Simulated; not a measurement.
## Y$_{8}$CO: single-point calculation

The run: single-point calculation of Y$_{8}$CO (slab, 10 atoms in the cell). Method and program: DFT PBE, scalar-relativistic, plane waves, PAW, no spin polarisation.

The structure derives from an entry of the Crystallography Open Database. Figures and captions count atoms from 1; the log counts them from 0 in places.

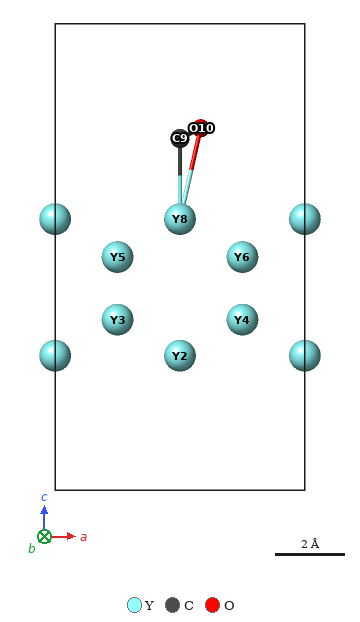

**Figure 1.** The input geometry (ball-and-stick view of the cell of the calculation, with the vacuum cut short, along the b axis; atoms are numbered from 1 in the order of the input).

Input file:
```yaml
crystal:
  lattice:
    - [7.3129608291, 0.0, 0.0]
    - [0.0, 5.6740148963, 0.0]
    - [0.0, 0.0, 21.9980757826]
  atoms:
    - { symbol: "Y", position: [0.0, 0.75, 0.1818340858] }
    - { symbol: "Y", position: [0.5, 0.75, 0.1818340858] }
    - { symbol: "Y", position: [0.25, 0.25, 0.2298171451] }
    - { symbol: "Y", position: [0.75, 0.25, 0.2298171451] }
    - { symbol: "Y", position: [0.25, 0.75, 0.3130925676] }
    - { symbol: "Y", position: [0.75, 0.75, 0.3130925676] }
    - { symbol: "Y", position: [0.0, 0.25, 0.3635806996] }
    - { symbol: "Y", position: [0.5, 0.25, 0.3635806996] }
    - { symbol: C, position: [0.5, 0.25, 0.4708628102] }
    - { symbol: O, position: [0.582996437, 0.415992874, 0.4845108263] }
basis:
  ecutwfc: 420
kpoints:
  mp_grid: { grid: [4, 5, 1] }
hamiltonian:
  xc: pbe
scf:
  occupations: { method: gaussian, width: 0.1 }
output:
  forces: true
  eigenvalues: true
efield:
  axis: 3
  dipole_correction: true
  ramp_width: 0.04
```

Run on 4 threads of Intel Xeon (Sapphire Rapids), 16 GiB of memory available, shared host.

Launched with:
```bash
dft run input.yaml --threads 4 --pin off --max-ram 12288MiB --backend cpu --events-out ev --progress --plain --runs-dir out
```

Log:
```
Engine: dft, x86_64-unknown-linux-gnu
Pseudopotentials: kind: paw
Pseudopotential: Y, paw, valence charge 11, recommended cutoff 420 eV (normal), Y.paw
Pseudopotential: C, paw, valence charge 4, recommended cutoff 420 eV (normal), C.paw
Pseudopotential: O, paw, valence charge 6, recommended cutoff 420 eV (normal), O.paw
Functional definition: PBE
  parameter kappa = 0.804
  parameter beta = 0.06672455060314922
  exchange = pbe_x(kappa = kappa, mu = beta*pi^2/3)
  correlation = pbe_c(beta = beta)
Crystal: 10 atoms, lattice volume = 912.785 Å³
Basis set: ecut = 420 eV, 17867 PW (Γ), exchange–correlation on 100×80×300 points (8 copies of the dense FFT grid, shifted against one another)
Bands: 59, of which v1, the nominal top of the filled ones, is band 49 counted from 1 (48 counted from 0)
Symmetry: 1 space group operations
Space group: P1 (ITA 1), of the structure as read, at distance tolerance 9.7e-5 Å
k-points: 11 of 20 (time reversal used)
Non-local potential: Y, projectors of the file, l = 0: 3, l = 1: 2, l = 2: 2, l = 3: 1
Non-local potential: C, projectors of the file, l = 0: 2, l = 1: 2, l = 2: 1
Non-local potential: O, projectors of the file, l = 0: 2, l = 1: 2, l = 2: 1
PAW form: soft (Blöchl's): semilocal exchange-correlation on the pseudo side does not see the compensation charge
PAW one-centre angular grid: Y, 590 points (default); XC on 64 Gauss nodes
PAW one-centre angular grid: C, 110 points (default); XC on 64 Gauss nodes
PAW one-centre angular grid: O, 110 points (default); XC on 64 Gauss nodes
Initial density: superposition of atomic densities (neutral atoms: chi_scale 0, normalization atom), corrected by the library's trained network
Initial wavefunctions: pseudopotential atomic-orbital guess
Functional: x = pbe(κ = 0.804, μ = 0.2195149727645171), c = pbe(β = 0.06672455060314922)
SCF iter   1: F=—  HF=-31601.358774 eV  |F-HF|=—  |Δ(HF+E_count)|=         —  Δρ=4.26e-3  dr2=1.27e0  ethr=1.77e-3  p=-0.142 e·Å  D=-2.82e-2 V/Å  ΔV_dip=0.62 eV  dr2_dipole=1.70e-1  V_vac-E_F(+/−)=3.55/2.93 eV  ⟨swp⟩=9.4  Hψ=3072  notcnv=0
efield: sawtooth ramp at fractional position 0.8132 (placed from the atoms, in the widest stretch of the axis that holds none; the zero of the levels goes with the place), width 0.0400; the density the first Hamiltonian is built on has a dipole p = -0.142 e·Å; the dipole correction subtracts the counter field D = -2.82e-2 V/Å, which shifts the + side's vacuum level by +0.62 eV against the − side's; the planar-averaged density in the ramp window peaks in size at 5.1e-5 e/Å³
preconditioner: auto → LDOS  [metal: Δε(μ)=0.022 eV  Ē_g=3.476 eV  σ=0.100 eV  W_gap=0.12  n_scr=102 (ndim 8)  ℏωp=7.0 eV  f_vac=0.587  D(μ)=15.34/eV (n_scr^D=86)  β→1.0]
SCF iter   2: F=—  HF=-31601.297780 eV  |F-HF|=—  |Δ(HF+E_count)|=   6.10e-2  Δρ=2.09e-3  dr2=2.72e-1  ethr=1.29e-3  p=-0.103 e·Å  D=-2.03e-2 V/Å  ΔV_dip=0.45 eV  dr2_dipole=6.80e-2  V_vac-E_F(+/−)=3.61/3.16 eV  ⟨swp⟩=2.4  Hψ=922  notcnv=0  defer=22
SCF iter   3: F=—  HF=-31601.296509 eV  |F-HF|=—  |Δ(HF+E_count)|=   1.27e-3  Δρ=7.35e-4  dr2=1.77e-2  ethr=2.77e-4  p=-0.090 e·Å  D=-1.79e-2 V/Å  ΔV_dip=0.39 eV  dr2_dipole=4.58e-4  V_vac-E_F(+/−)=3.56/3.17 eV  ⟨swp⟩=2.0  Hψ=723  notcnv=0  defer=22
SCF iter   4: F=—  HF=-31601.298920 eV  |F-HF|=—  |Δ(HF+E_count)|=   2.41e-3  Δρ=2.66e-4  dr2=1.38e-3  ethr=1.81e-5  p=-0.081 e·Å  D=-1.60e-2 V/Å  ΔV_dip=0.35 eV  dr2_dipole=1.35e-5  V_vac-E_F(+/−)=3.56/3.21 eV  ⟨swp⟩=2.0  Hψ=807  notcnv=0  defer=22
SCF iter   5: F=—  HF=-31601.299016 eV  |F-HF|=—  |Δ(HF+E_count)|=   9.67e-5  Δρ=8.41e-5  dr2=1.81e-4  ethr=1.41e-6  p=-0.079 e·Å  D=-1.57e-2 V/Å  ΔV_dip=0.35 eV  dr2_dipole=1.51e-5  V_vac-E_F(+/−)=3.57/3.22 eV  ⟨swp⟩=2.3  Hψ=1066  notcnv=0  defer=22
SCF iter   6: F=—  HF=-31601.299064 eV  |F-HF|=—  |Δ(HF+E_count)|=   4.71e-5  Δρ=3.19e-5  dr2=3.04e-5  ethr=1.85e-7  p=-0.079 e·Å  D=-1.56e-2 V/Å  ΔV_dip=0.34 eV  dr2_dipole=1.05e-10  V_vac-E_F(+/−)=3.57/3.22 eV  ⟨swp⟩=2.8  Hψ=1228  notcnv=0  defer=22
SCF iter   7: F=—  HF=-31601.298589 eV  |F-HF|=—  |Δ(HF+E_count)|=   4.74e-4  Δρ=1.15e-5  dr2=2.20e-6  ethr=3.10e-8  p=-0.079 e·Å  D=-1.57e-2 V/Å  ΔV_dip=0.34 eV  dr2_dipole=2.53e-9  V_vac-E_F(+/−)=3.57/3.22 eV  ⟨swp⟩=2.0  Hψ=1095  notcnv=0  defer=22
SCF iter   8: F=—  HF=-31601.298590 eV  |F-HF|=—  |Δ(HF+E_count)|=   1.09e-6  Δρ=4.00e-6  dr2=3.65e-7  ethr=2.25e-9  p=-0.079 e·Å  D=-1.56e-2 V/Å  ΔV_dip=0.34 eV  dr2_dipole=5.00e-8  V_vac-E_F(+/−)=3.57/3.22 eV  ⟨swp⟩=2.5  Hψ=1088  notcnv=0  defer=22
SCF iter   9: F=-31601.298591 eV  HF=-31601.298591 eV  |F-HF|=4.34e-8  |Δ(HF+E_count)|=   1.75e-7  Δρ=1.34e-6  dr2=4.54e-8  ethr=1.02e-10  p=-0.079 e·Å  D=-1.56e-2 V/Å  ΔV_dip=0.34 eV  dr2_dipole=3.65e-9  V_vac-E_F(+/−)=3.57/3.22 eV  ⟨swp⟩=20.5  Hψ=3141  notcnv=0
SCF 1 converged in 9 iterations: F = -31601.298591 eV  dr2 = 4.54e-8
  greatest PAW one-centre occupation: 0.994 electrons in one spin orbital (limit 2), on the Y atom at site 4 (counted from 0), in its partial waves of l = 0
```

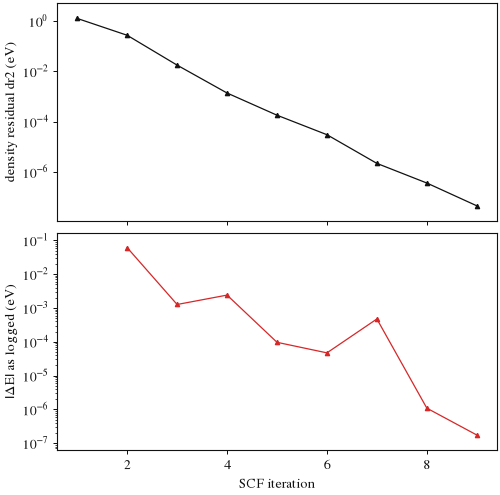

**Figure 2.** Convergence of the self-consistent field: density residual dr2 and size of the energy change against the SCF iteration. The residual falls at every step.

```
SCF converged after 9 iterations
Free energy (F): -31601.298591 eV
Harris-Foulkes:  -31601.298591 eV  (|F-HF|=4.34e-8)
Internal energy: -31601.222020 eV  (E = F + TS)
E sigma→0 (E₀):  -31601.260306 eV
Entropy (-TS):   -0.076570 eV (-7.657 meV/atom)
Fermi energy:    0.581125 eV
Dipole field:    D = -0.015606 V/Å  (p = -0.078721 e·Å, saw-weighted, corrected)
Work function:   Φ+ = 3.5680 eV   Φ− = 3.2246 eV
Levels:          The Fermi level and band energies are counted from a zero that moves with the ramp; work functions are not
--- Per-component energies (eV) ---
  E_band       = -1867.582305
  E_kinetic    = 2689.118274
  E_local      = -41803.858179  (includes V_loc(G=0)·N_el)
  E_nonlocal   = 480.510037
  E_hartree    = 19483.596458
  E_xc         = -1497.263463
  E_vxc        = -1730.907828  (∫ρ·V_xc dr)
  E_paw        = -22859.902493  (= ΣΔE_a)
  E_vpaw       = -468.298352  (= ΣTr[D̂ρ^β])
  E_aug_tail   = 0.002460  (compensation charges beyond the density's cutoff)
  E_efield     = 0.000614  (sawtooth field / dipole correction)
  E_vefield    = -1.343552  (∫n·V_field dr)
  E_ewald      = 11906.574273
  E_smearing   = -0.076570  (= −TS)
  E_closure    = -0.000000  (closes the sum)
  Σ components = -31601.298591   (vs F -31601.298591, Δ=0.00e0)
--- Forces (eV/Å), atoms counted from 1 ---
  atom   1  Y      0.01478313    -0.00500001    -0.18287610
  atom   2  Y     -0.01179668    -0.00023843    -0.10573515
  atom   3  Y     -0.00478436    -0.00044139     0.15015069
  atom   4  Y      0.00754688     0.00268261     0.11971734
  atom   5  Y     -0.06045354    -0.10385135    -0.06047924
  atom   6  Y      0.06694675     0.10786878     0.01274710
  atom   7  Y      0.02465993    -0.00954591    -0.01479183
  atom   8  Y     -0.13521809    -0.12778579    -0.70300322
  atom   9  C     -0.21387316    -0.26436849     0.18778639
  atom  10  O      0.31216794     0.40067708     0.59644028
  max |Σ_I F_I| component: 4.37e-5 eV/Å
--- Band table (eV; the first three rows and the last of 11) ---
  k-point 0: bands = ["-42.6739", "-42.5736", "-42.5547", "-42.1477", "-42.0432", "-42.0320", "-42.0029", "-41.9867", "-24.6386", "-22.7612", "-22.7008", "-22.6842", "-22.6524", "-22.6469", "-22.6297", "-22.6177", "-22.5392", "-22.3788", "-22.2962", "-22.2665", "-22.1606", "-22.1490", "-22.1274", "-22.1210", "-22.0833", "-22.0590", "-22.0499", "-21.9645", "-21.9369", "-21.9135", "-21.8876", "-21.8273", "-21.8004", "-9.8685", "-7.5968", "-7.3389", "-5.4443", "-3.4018", "-1.9125", "-1.0058", "-0.7197", "-0.5602", "-0.4207", "-0.4132", "-0.0875", "-0.0553", "0.1582", "0.2691", "0.3252", "0.5734", "0.7015", "0.8002", "0.9522", "1.1198", "1.3224", "1.7275", "1.7579", "1.8927", "1.9921"]
  k-point 1: bands = ["-42.6738", "-42.5732", "-42.5547", "-42.1468", "-42.0405", "-42.0280", "-42.0071", "-41.9907", "-24.6385", "-22.7632", "-22.6972", "-22.6936", "-22.6596", "-22.6481", "-22.6290", "-22.6106", "-22.5577", "-22.3757", "-22.3045", "-22.2662", "-22.1793", "-22.1247", "-22.1056", "-22.1020", "-22.0867", "-22.0739", "-22.0329", "-21.9384", "-21.9319", "-21.9170", "-21.8936", "-21.8344", "-21.8279", "-9.8719", "-7.5957", "-7.3415", "-5.4304", "-3.1545", "-1.7857", "-0.9942", "-0.8857", "-0.6847", "-0.5881", "-0.4729", "0.0452", "0.1650", "0.3225", "0.3592", "0.4581", "0.5005", "0.5722", "0.8520", "1.0498", "1.1595", "1.2869", "1.3899", "1.7560", "1.8630", "1.8904"]
  k-point 2: bands = ["-42.6735", "-42.5725", "-42.5547", "-42.1452", "-42.0334", "-42.0192", "-42.0160", "-42.0004", "-24.6385", "-22.7659", "-22.7084", "-22.6897", "-22.6725", "-22.6525", "-22.6386", "-22.5864", "-22.5836", "-22.3706", "-22.3053", "-22.2713", "-22.1903", "-22.1270", "-22.1014", "-22.0869", "-22.0596", "-22.0343", "-22.0267", "-21.9214", "-21.9129", "-21.9044", "-21.9029", "-21.8877", "-21.8532", "-9.8773", "-7.5939", "-7.3456", "-5.4085", "-2.4755", "-1.5790", "-1.4063", "-0.9069", "-0.8069", "-0.7624", "-0.6353", "-0.3185", "0.2689", "0.3752", "0.5283", "0.6539", "0.7834", "0.8905", "0.9979", "1.1553", "1.2232", "1.3096", "1.3345", "1.6355", "1.6986", "1.8201"]
  k-point 10: bands = ["-42.6734", "-42.5658", "-42.5614", "-42.1453", "-42.0275", "-42.0242", "-42.0098", "-42.0077", "-24.6384", "-22.7624", "-22.6860", "-22.6782", "-22.6745", "-22.6191", "-22.5821", "-22.5815", "-22.5269", "-22.5238", "-22.2969", "-22.2576", "-22.2524", "-22.0939", "-22.0896", "-22.0519", "-22.0417", "-22.0127", "-22.0048", "-21.9970", "-21.9809", "-21.9119", "-21.9020", "-21.8715", "-21.8672", "-9.8775", "-7.5933", "-7.3468", "-5.4035", "-1.7843", "-1.7132", "-1.0061", "-0.9377", "-0.6595", "-0.5723", "-0.1558", "-0.0551", "0.2114", "0.2557", "0.3193", "0.3410", "0.8160", "0.8685", "0.9274", "1.1051", "1.1611", "1.2397", "1.3109", "1.3772", "1.4431", "1.4765"]
```

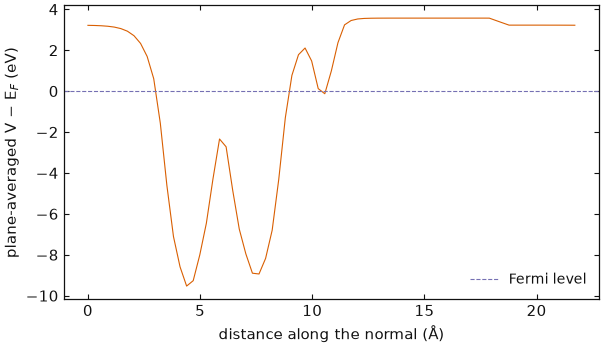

**Figure 3.** Plane average of the electrostatic potential energy of an electron across the cell, from the Fermi level. The vacuum level lies 3.57 eV above the Fermi level on the upper side and 3.22 eV on the lower.

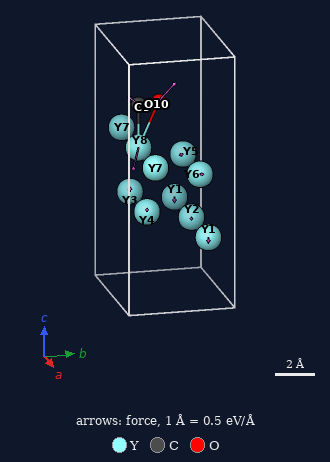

**Figure 4.** Forces on the atoms as pink arrows (ball-and-stick view of the cell of the calculation, with the vacuum cut short, seen slightly off an axis; atoms are numbered from 1 in the order of the input); the smallest are left out. The largest act on O10 (0.78 eV/Å); Y8 (0.73 eV/Å); C9 (0.39 eV/Å). The geometry is not a stationary point of this energy.

Key numbers:

- outcome: converged
- electrons treated: 98
- free energy: −31601.2986 eV
- work function, top face: 3.57 eV
- work function, bottom face: 3.22 eV
- Fermi energy: 0.581 eV
- gap on the k-point mesh: none (metallic)
- work function (upper face): 3.57 eV
- largest force (length of the vector): 0.783 eV/Å
- wall time: 8.8 s (CPU time 34 s)
- peak memory: 1.6 GiB
